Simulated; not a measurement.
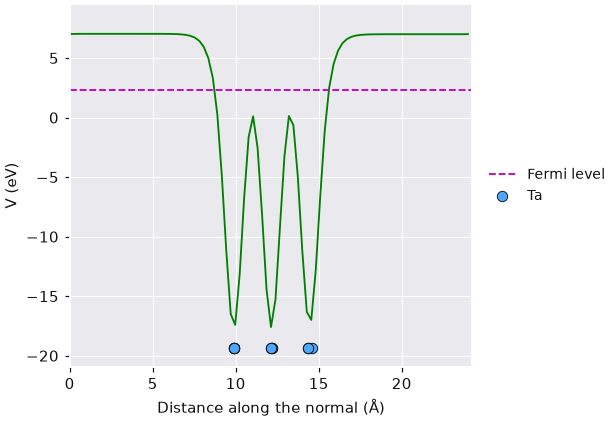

Plane-averaged electrostatic potential energy of an electron across the slab; circles at the bottom mark the heights of the atoms.

System: a (110) slab cut from Ta (Im-3m), 12 atoms in the cell, the slab at its places in the relaxed adsorbed structure.

```xyz
12
Lattice="5.6897 0.0000 0.0000 -1.8966 5.3643 0.0000 0.0000 0.0000 24.2511" Properties=species:S:1:pos:R:3 pbc="T T T"
Ta    0.9483    1.3411    8.0000
Ta    0.0000    4.0232    8.0000
Ta    3.7931    1.3411    8.0000
Ta    2.8448    4.0232    8.0000
Ta    1.8921    2.6851   10.2479
Ta    2.8470    0.0027   10.2743
Ta   -0.9502    2.6792   10.2763
Ta    0.0045   -0.0034   10.2483
Ta    2.8430    4.0219   12.4917
Ta    3.7922    1.3357   12.5386
Ta    0.0016    4.0264   12.7147
Ta    0.9449    1.3438   12.4915
```

DFT PBE+D3(BJ), scalar-relativistic, plane waves, PAW, no spin polarisation, 4×4×1 k mesh, 420 eV cutoff, Gaussian smearing of 0.1 eV.

### Read off the work function of each face.

The work function is 4.71 eV on the top face and 4.75 eV on the bottom face. The two vacuum levels nearly agree, so the slab has next to no dipole along its normal.

### How thick are slab and vacuum?

The outermost atoms are 4.7 Å apart, which leaves 19.5 Å of vacuum in a cell 24.3 Å high.

The atoms aren't at rest in this cell (largest force 1.2 eV/Å), so the relaxed material can differ. Spin-orbit coupling is left out, which matters for Ta.

Time and hardware: a run of the PBE+D3(BJ) single point behind this (12 atoms in its input) took 7.3 s of wall time on 4 threads of Intel Xeon 6975P-C (Granite Rapids), with a peak memory of 1.7 GiB. The command was `dft run input.yaml --threads 4 --pin off --max-ram 10240MiB --backend cpu --events-out ev --progress --plain --runs-dir out`. The host was shared with other jobs. The program was a development build.
